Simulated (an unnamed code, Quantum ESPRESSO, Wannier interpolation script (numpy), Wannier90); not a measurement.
**Co: Hall response at cheaper and tighter settings**

Aim: repeat the whole chain for Co with tighter settings, and see what each step buys.

Method: PBE, plane waves, spinors with spin–orbit coupling; Wannier interpolation on the unnamed code's states.

**What experiment says.** Anomalous Hall conductivity: 480 S/cm (counted along the magnetisation); hexagonal cobalt, as quoted in X. Wang, D. Vanderbilt, J. R. Yates and I. Souza, arXiv:0708.0858 (2007), Table II.

This is a report of a sequence of runs, with most program output left out.

**1. Starting point**

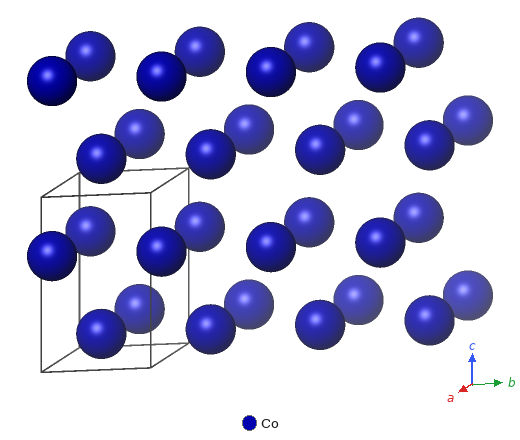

The cell as given, slightly off an axis (cobalt blue). 2×4×2 cells are drawn.

The cell is taken from the Crystallography Open Database. 

**2. SCF on spinors, the unnamed code**

Anomalous and spin Hall currents need spin–orbit coupling here, so the states are spinors from the start. The run fixes the density and the energy scale for the windows of the Wannier step. With the coupling on, the direction of the moments lowers the symmetry and decides which components may be finite. A path through the zone is solved too, as a test for the model.

Starting order: parallel moments, majority spin along (0.00, 0.00, 1.00).

Input file input.yaml:

```yaml
crystal:
  lattice:
    - [2.5074, 0.0, 0.0]
    - [-1.2537, 2.1714720974, 0.0]
    - [0.0, 0.0, 4.0699]
  atoms:
    - { symbol: Co, position: [0.3333333333, 0.6666666667, 0.25], spin: 1.8, spin_axis: [0.0, 0.0, 1.0] }
    - { symbol: Co, position: [0.6666666667, 0.3333333333, 0.75], spin: 1.8, spin_axis: [0.0, 0.0, 1.0] }
kpoints:
  mp_grid: { grid: [8, 8, 4] }
  band_path:
    path:
      - [0.0, 0.0, 0.0]
      - [0.5, 0.0, 0.0]
      - [0.3333333333, 0.3333333333, 0.0]
      - [0.0, 0.0, 0.0]
      - [0.0, 0.0, 0.5]
      - [0.5, 0.0, 0.5]
    npoints: 15
scf:
  occupations: { method: fermi_dirac, width: 0.05 }
  n_extra_bands: 20
  max_iter: 120
hamiltonian:
  xc: pbe
  pseudopotentials: { kind: nc_fr }
magnetization:
  noncollinear: true
  spin_orbit: true
basis:
  ecutwfc: 910.0
output:
  write_bands: true
  eigenvalues: true
checkpoint:
  write: ck
```

On the command line:

```bash
> dft run input.yaml --threads 16 --pin off --max-ram 30720MiB --backend cpu --events-out ev --progress --plain --runs-dir out
```

Elapsed: 9 s, on 16 threads of Arm Neoverse N1, shared host; peak memory 0.97 GiB; 2.3 min of CPU time.

This step gave:

```
Fermi energy  : 18.77 eV
magnetization : 3.241 μB
```

The run ends ferromagnetic, in the typed pattern.

The cutoff lies under the one recommended for these potentials, to save time; total energies need not be converged at it.

**3. Overlaps and projections**

The dense sums are done on a tight-binding model made from this coarse mesh. The frozen window covers the Fermi energy, where the model has to be best; the outer window reaches high to give the trial orbitals states to project on.

Trial orbitals: Co 4s, Co 4p and Co 3d (36 spinor functions). The windows are counted from the Fermi energy of the run before: outer to 48.0 eV above it, frozen to 2.0 eV.

input.yaml, the sections that differ from step 2:

```yaml
kpoints:
  mp_grid: { grid: [8, 8, 4] }
checkpoint:
  read: ck
  post_process_only: true
output:
  wannier:
    kmesh: [5, 5, 3]
    projections:
      - { species: Co, l: s, shell: 4 }
      - { species: Co, l: p, shell: 4 }
      - { species: Co, l: d, shell: 3 }
    seedname: w
    disentanglement: { window: [9.63, 66.77], frozen_window: [9.63, 20.77] }
# crystal, scf, hamiltonian, magnetization, basis: as in step 2
```

Elapsed: 54 s, on 16 threads; peak memory 2.2 GiB; 13 min of CPU time.

The run wrote the overlaps, projections and energies for the next step.

**4. Sums over the zone**

Now the model is summed over the zone. Several meshes show the convergence; the finer ones use the symmetry of the state to skip equivalent points.

A script picks the subspace from the projections, lowers the spread by a short descent, and takes spin and orbital operators from the orthonormalised projections. Pairs of states closer than 0.02 eV are damped in the spin and orbital sums (the key broadening serves the optics alone). Meshes are rounded to multiples of the Wannier mesh, and the results are averaged over the point group, which imposes its zeros and equalities. The tops of the windows are set anew from the energies on the Wannier mesh. The key l_leaves_out drops the listed p shells from the orbital operator. Vectors are given as (σ_yz, σ_zx, σ_xy). The axis is that of the majority spin, which the programs print as a positive magnetization (up less down electrons); the magnetic moment of electrons points against their spin, so papers that count along it give the other sign.

Input file berry.in:

```
seed = w
model = projections
fermi_energy = 18.76680
temperature = 300
threads = 16
electrons = 18
moments = -0.000 0.000 1.640  -0.000 -0.000 1.640
meshes = 45 45 27  95 95 57  140 140 84
reduce_mesh = true
outer_window = 9.63 66.23
frozen_window = 9.63 20.77
subspace_iterations = 15
spread_steps = 150
start = atomic
l_leaves_out = 3 4  # p shells of the metals
broadening = 0.1
plane = -0.0 -0.5 -0.5  0 1 0  0 0 1
plane_points = 61
node_window = 0.2
node_mesh = 14
tight_binding_limit = true
bands_file = bands.tsv
path = 0 0 0  0.5 -0 0  0.33333333 0.33333333 0  0 0 0  0 0 0.5  0.5 -0 0.5
check_window = 1.5
```

On the command line:

```bash
> python berry.py berry.in
```

It took 2.5 min on 16 threads; peak memory 0.43 GiB; 23 min of CPU time.

Counting electrons on the dense mesh moves the Fermi energy by -23 meV from the typed one; the mesh and smearing of the self-consistent run and the miss of the model all enter. All sums of the script use the moved value.

The model follows the run's bands within 1.5 eV of the Fermi energy to 23 meV r.m.s. and 283 meV at worst, inside the 50 and 400 meV that were set as limits.

On the meshes from coarse to fine the Hall conductivity along the spin axis at 300 K reads -479, -295 and -352 S/cm. The last step changes it by about 16 %, so the sum is not converged.

On the meshes from coarse to fine the spin Hall component z:xy at 300 K reads -96, -30 and -34 (hbar/e) S/cm. The last step changes it by about 12 %, so the sum is not converged.

T = 300 K, mesh [140, 140, 84]. The anomalous Hall conductivity, xy by shift of the Fermi energy, zero at the neutral filling:

| shift of the Fermi energy (eV) | anomalous Hall conductivity, xy (S/cm) |
| --- | --- |
| -1.50 | 171 |
| -1.25 | -887 |
| -1.00 | -987 |
| -0.75 | -1584 |
| -0.50 | -905 |
| -0.25 | -563 |
| 0.00 | -352 |
| 0.25 | -459 |
| 0.50 | -67.9 |
| 0.75 | 237 |
| 1.00 | 423 |
| 1.25 | 1474 |
| 1.50 | 323 |

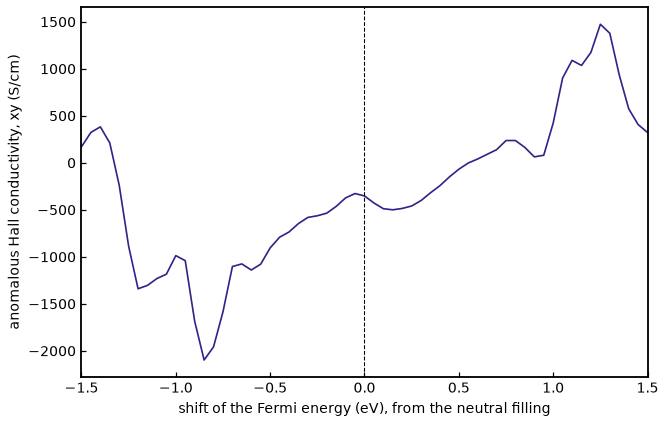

Anomalous Hall conductivity, xy, plotted against shift of the Fermi energy.

T = 300 K, mesh [140, 140, 84]. Table of spin Hall conductivity, z:xy by shift of the Fermi energy, zero at the neutral filling:

| shift of the Fermi energy (eV) | spin Hall conductivity, z:xy ((hbar/e) S/cm) |
| --- | --- |
| -1.4 | 49.9 |
| -1.2 | 2.70 |
| -1.0 | -340 |
| -0.8 | 747 |
| -0.6 | -1.90 |
| -0.4 | -102 |
| -0.2 | -152 |
| 0.0 | -33.9 |
| 0.2 | -44.7 |
| 0.4 | 40.3 |
| 0.6 | 139 |
| 0.8 | 249 |
| 1.0 | 257 |
| 1.2 | 729 |
| 1.4 | 315 |

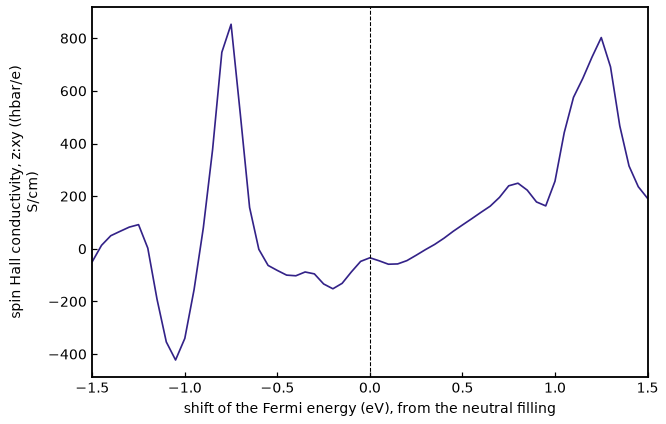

Spin Hall conductivity, z:xy against shift of the Fermi energy.

**5. Self-consistent run, the unnamed code**

The chain is run anew with the cutoff, the self-consistent mesh, the Wannier mesh and the top of the frozen window raised together, so their effects aren't told apart.

Starting order: parallel moments, majority spin along (0.00, 0.00, 1.00).

input.yaml, the sections that differ from step 3:

```yaml
kpoints:
  mp_grid: { grid: [10, 10, 5] }
  band_path:
    path:
      - [0.0, 0.0, 0.0]
      - [0.5, 0.0, 0.0]
      - [0.3333333333, 0.3333333333, 0.0]
      - [0.0, 0.0, 0.0]
      - [0.0, 0.0, 0.5]
      - [0.5, 0.0, 0.5]
    npoints: 15
basis:
  ecutwfc: 1040.0
output:
  write_bands: true
  eigenvalues: true
checkpoint:
  write: ck
# crystal, scf, hamiltonian, magnetization: as in step 3
```

On the command line:

```bash
> dft run input.yaml --threads 16 --pin off --max-ram 30720MiB --backend cpu --events-out ev --progress --plain --runs-dir out
```

The job ended after 12 s (16 threads; peak memory 1.2 GiB; 2.9 min of CPU time).

Read from the output:

| Property | Result |
| --- | --- |
| Fermi energy | 18.73 eV |
| magnetization | 3.378 μB |

The run ends ferromagnetic, in the typed pattern.

Against the run before, the free energy moves by -837 meV an atom.

**6. Overlaps and projections**

The Wannier step is made anew for this run.

Trial orbitals: Co 4s, Co 4p and Co 3d (36 spinor functions). The windows are counted from the Fermi energy of the run before: outer to 48.0 eV above it, frozen to 3.0 eV.

input.yaml, the sections that differ from step 5:

```yaml
kpoints:
  mp_grid: { grid: [10, 10, 5] }
checkpoint:
  read: ck
  post_process_only: true
output:
  wannier:
    kmesh: [6, 6, 4]
    projections:
      - { species: Co, l: s, shell: 4 }
      - { species: Co, l: p, shell: 4 }
      - { species: Co, l: d, shell: 3 }
    seedname: w
    disentanglement:
      window: [9.63, 66.73]
      frozen_window: [9.63, 21.73]
      conv_tol: 1.0e-07
      mix: 1.0
    minimise: true
    conv_tol: 1.0e-05
    max_iter: 1500
    write_tb: true
    ahc: { kmesh: [18, 18, 12], sigma_tolerance_s_per_cm: 50.0 }
# crystal, scf, hamiltonian, magnetization, basis: as in step 5
```

Wall time 2.4 min (16 threads); peak memory 3.1 GiB; 34 min of CPU time.

This step gave:

* gauge-invariant spread: 19.86 Å²
* total spread: 25.53 Å²
* line searches of the spread: 83
* subspace iterations: 229
* mean miss of frozen states between mesh points: 0.005647 eV

The run warns that some states missed the solver's threshold; the test on the path below shows whether that reached the model.

**7. Interpolation on dense meshes**

The script again builds its own model from the overlaps and sums it.

Input file berry.in:

```
seed = w
model = projections
fermi_energy = 18.72744
temperature = 300
threads = 16
electrons = 18
moments = -0.000 -0.000 1.706  -0.000 -0.000 1.706
meshes = 42 42 28  90 90 60  132 132 88
reduce_mesh = true
outer_window = 9.63 65.94
frozen_window = 9.63 21.73
subspace_iterations = 15
spread_steps = 150
start = atomic
l_leaves_out = 3 4  # p shells of the metals
broadening = 0.05
plane = -0.5 -0.0 -0.5  1 0 0  0 0 1
plane_points = 61
node_window = 0.2
node_mesh = 14
tight_binding_limit = true
bands_file = bands.tsv
path = 0 0 0  0.5 -0 0  0.33333333 0.33333333 0  0 0 0  0 0 0.5  0.5 -0 0.5
check_window = 1.5
```

On the command line:

```bash
> python berry.py berry.in
```

It took 2.8 min on 16 threads; peak memory 0.77 GiB; 23 min of CPU time.

The model follows the run's bands within 1.5 eV of the Fermi energy to 5.5 meV r.m.s. and 50 meV at worst, inside the 50 and 400 meV that were set as limits.

On the meshes from coarse to fine the Hall conductivity along the spin axis at 300 K reads -478, -551 and -469 S/cm. The last step changes it by about 17 %, so the sum is not converged.

On the meshes from coarse to fine the spin Hall component z:xy at 300 K reads -123, -111 and -114 (hbar/e) S/cm. The last step changes it by about 3 %, so at the Fermi energy the sum has settled for this model.

**8. Self-consistent run, the unnamed code**

Starting order: parallel moments, majority spin along (0.00, 0.00, 1.00).

input.yaml, the sections that differ from step 6:

```yaml
kpoints:
  mp_grid: { grid: [12, 12, 7] }
  band_path:
    path:
      - [0.0, 0.0, 0.0]
      - [0.5, 0.0, 0.0]
      - [0.3333333333, 0.3333333333, 0.0]
      - [0.0, 0.0, 0.0]
      - [0.0, 0.0, 0.5]
      - [0.5, 0.0, 0.5]
    npoints: 15
basis:
  ecutwfc: 1310.0
output:
  write_bands: true
  eigenvalues: true
checkpoint:
  write: ck
# crystal, scf, hamiltonian, magnetization: as in step 6
```

On the command line:

```bash
> dft run input.yaml --threads 16 --pin off --max-ram 30720MiB --backend cpu --events-out ev --progress --plain --runs-dir out
```

Run time: 22 s. Hardware: 16 threads; peak memory 1.8 GiB; 5.8 min of CPU time.

Numbers from this step:

```
Fermi energy  : 18.74 eV
magnetization : 3.316 μB
```

The run ends ferromagnetic, in the typed pattern.

Against the run before, the free energy moves by -119 meV an atom.

**9. Wannier functions**

Trial orbitals: Co 4s, Co 4p and Co 3d (36 spinor functions). The windows are counted from the Fermi energy of the run before: outer to 48.0 eV above it, frozen to 4.0 eV.

input.yaml, the sections that differ from step 8:

```yaml
kpoints:
  mp_grid: { grid: [12, 12, 7] }
checkpoint:
  read: ck
  post_process_only: true
output:
  wannier:
    kmesh: [8, 8, 4]
    projections:
      - { species: Co, l: s, shell: 4 }
      - { species: Co, l: p, shell: 4 }
      - { species: Co, l: d, shell: 3 }
    seedname: w
    disentanglement:
      window: [9.63, 66.74]
      frozen_window: [9.63, 22.74]
      conv_tol: 1.0e-07
      mix: 1.0
    minimise: true
    conv_tol: 1.0e-05
    max_iter: 1500
    write_tb: true
    ahc: { kmesh: [24, 24, 12], sigma_tolerance_s_per_cm: 10.0 }
# crystal, scf, hamiltonian, magnetization, basis: as in step 8
```

It took 3.1 min on 16 threads; peak memory 3.5 GiB.

Read from the output:

```yaml
gauge_invariant_spread: 19.96 Å²
total_spread: 24.12 Å²
line_searches_of_the_spread: 53
subspace_iterations: 100
mean_miss_of_frozen_states_between_mesh_points: 0.003176 eV
```

**10. Interpolation on dense meshes**

Input file berry.in:

```
seed = w
model = projections
fermi_energy = 18.74154
temperature = 300
threads = 16
electrons = 18
moments = -0.000 -0.000 1.677  -0.000 0.000 1.677
meshes = 48 48 24  96 96 48  144 144 72
reduce_mesh = true
outer_window = 9.63 65.91
frozen_window = 9.63 22.74
subspace_iterations = 15
spread_steps = 150
start = atomic
broadening = 0.1
plane = -0.5 -0.0 -0.5  1 0 0  0 0 1
plane_points = 61
node_window = 0.2
node_mesh = 14
tight_binding_limit = true
bands_file = bands.tsv
path = 0 0 0  0.5 -0 0  0.33333333 0.33333333 0  0 0 0  0 0 0.5  0.5 -0 0.5
check_window = 1.5
```

On the command line:

```bash
> python berry.py berry.in
```

Run time: 4.5 min. Hardware: 16 threads; peak memory 1.3 GiB; 25 min of CPU time.

The model follows the run's bands within 1.5 eV of the Fermi energy to 3.8 meV r.m.s. and 49 meV at worst, inside the 50 and 400 meV that were set as limits.

On the meshes from coarse to fine the Hall conductivity along the spin axis at 300 K reads -451, -490 and -481 S/cm. The last step changes it by about 2 %, so at the Fermi energy the sum has settled for this model.

On the meshes from coarse to fine the spin Hall component z:xy at 300 K reads -104, -114 and -112 (hbar/e) S/cm. The last step changes it by about 2 %, so at the Fermi energy the sum has settled for this model.

**11. Side by side**

| run | Hall conductivity along the spin axis (S/cm) | spin Hall conductivity ((hbar/e) S/cm) | miss along the path near the Fermi energy, r.m.s. (eV) | core-minutes |
| --- | --- | --- | --- | --- |
| 910 eV, SCF 8×8×4, Wannier 5×5×3 | -352 | -34 | 0.0225 | 56 |
| 1040 eV, SCF 10×10×5, Wannier 6×6×4 | -469 | -114 | 0.00548 | 86 |
| 1310 eV, SCF 12×12×7, Wannier 8×8×4 | -481 | -112 | 0.00376 | 127 |

The runs together. Table of anomalous Hall conductivity by shift of the Fermi energy, zero at the neutral filling:

| shift of the Fermi energy (eV) | 910 eV, SCF 8×8×4, Wannier 5×5×3 (S/cm) | 1040 eV, SCF 10×10×5, Wannier 6×6×4 (S/cm) | 1310 eV, SCF 12×12×7, Wannier 8×8×4 (S/cm) |
| --- | --- | --- | --- |
| -1.4 | 383 | 196 | 331 |
| -1.2 | -1340 | -1455 | -1388 |
| -1.0 | -987 | -1242 | -1168 |
| -0.8 | -1957 | -2134 | -1999 |
| -0.6 | -1140 | -1282 | -1196 |
| -0.4 | -735 | -707 | -661 |
| -0.2 | -535 | -1145 | -548 |
| 0.0 | -352 | -469 | -481 |
| 0.2 | -485 | -521 | -535 |
| 0.4 | -242 | -269 | -257 |
| 0.6 | 41.2 | 54.2 | 52.8 |
| 0.8 | 238 | 234 | 229 |
| 1.0 | 423 | 117 | 181 |
| 1.2 | 1175 | 1186 | 1144 |
| 1.4 | 576 | 766 | 710 |

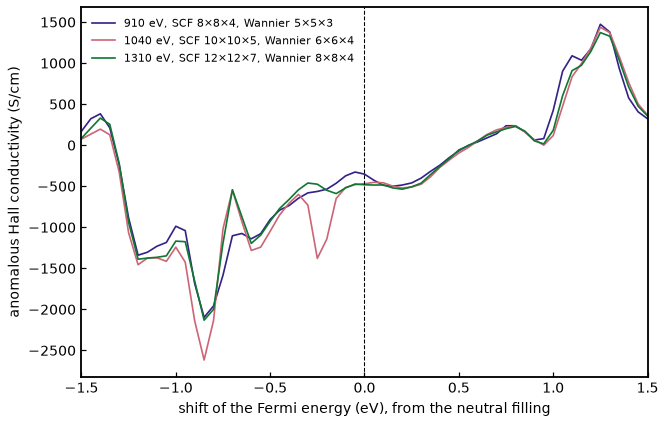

Anomalous Hall conductivity, plotted against shift of the Fermi energy.

**12. Results**

```
Hall conductivity along the spin axis, 910 eV, SCF 8×8×4, Wannier 5×5×3    : -352 S/cm, in doubt
Hall conductivity along the spin axis, 1040 eV, SCF 10×10×5, Wannier 6×6×4 : -469 S/cm, in doubt
Hall conductivity along the spin axis, 1310 eV, SCF 12×12×7, Wannier 8×8×4 : -481 S/cm
```

From the first to the last of the runs compared the Hall conductivity along the spin axis goes from -352 to -481 S/cm, at 2.3 times the cost; the last two runs differ by about 12, less than the last mesh step of their own sums (82), so at the Fermi energy no effect of these settings is shown. In doubt for 910 eV, SCF 8×8×4, Wannier 5×5×3: the Hall value (not converged in the mesh) and the spin Hall value (not converged in the mesh; on the coarsest mesh the averaging over the point group removed a part that isn't small against it). In doubt for 1040 eV, SCF 10×10×5, Wannier 6×6×4: the Hall value (not converged in the mesh) and the spin Hall value (on the coarsest mesh the averaging over the point group removed a part that isn't small against it). The key l_leaves_out is set in some of the runs alone, so the orbital Hall values in their logs rest on different operators. The spin Hall value goes -34? → -114? → -112 (? marks a value in doubt). Some of the Wannier steps also ran the program's own minimisation, which adds to their cost and isn't used in the sums. The net moment goes 3.24 → 3.38 → 3.32 μB, and the miss along the path 23 → 5.5 → 3.8 meV. Only the intrinsic part is computed; wherever there are carriers, scattering adds side-jump and skew parts of either sign. The typed magnetic state was kept.

Computed beside measured (counted along the magnetisation):

| run | computed (S/cm) | measured | ratio |
| --- | --- | --- | --- |
| 910 eV, SCF 8×8×4, Wannier 5×5×3 | 352 | 480 | 0.73 |
| 1040 eV, SCF 10×10×5, Wannier 6×6×4 | 469 | 480 | 0.98 |
| 1310 eV, SCF 12×12×7, Wannier 8×8×4 | 481 | 480 | 1.00 |

Verdict: The last run gives 1.00 of the measured value, fair agreement. The cited paper computes 477 S/cm itself, close to the value here, so the miss is not peculiar to this run. Measured values hold side-jump and skew-scattering parts, disorder and temperature, and differ between samples; the intrinsic part is sensitive to where the functional puts states near the Fermi energy.

[Logs and program files are shortened in this print: banners, set-up blocks, solver, clock and traceback lines can be left out without a mark of their own.]

[Logs are printed without paths, hosts, clocks, repeated set-up lines and the standing remarks that a program may print on its own settings, such as how far it seeks lower states.]

[Hosts, paths, dates, database ids (printed as entryN), source tags and the programs' standing remarks are cut or masked in the printed files.]

[Where a cell is said to come from a database of computed structures, the database is the Materials Project.]

[Lattice constants of own cells that a recipe calls measured were typed without a cited source.]

[This study's Quantum ESPRESSO runs used version 7.5.]
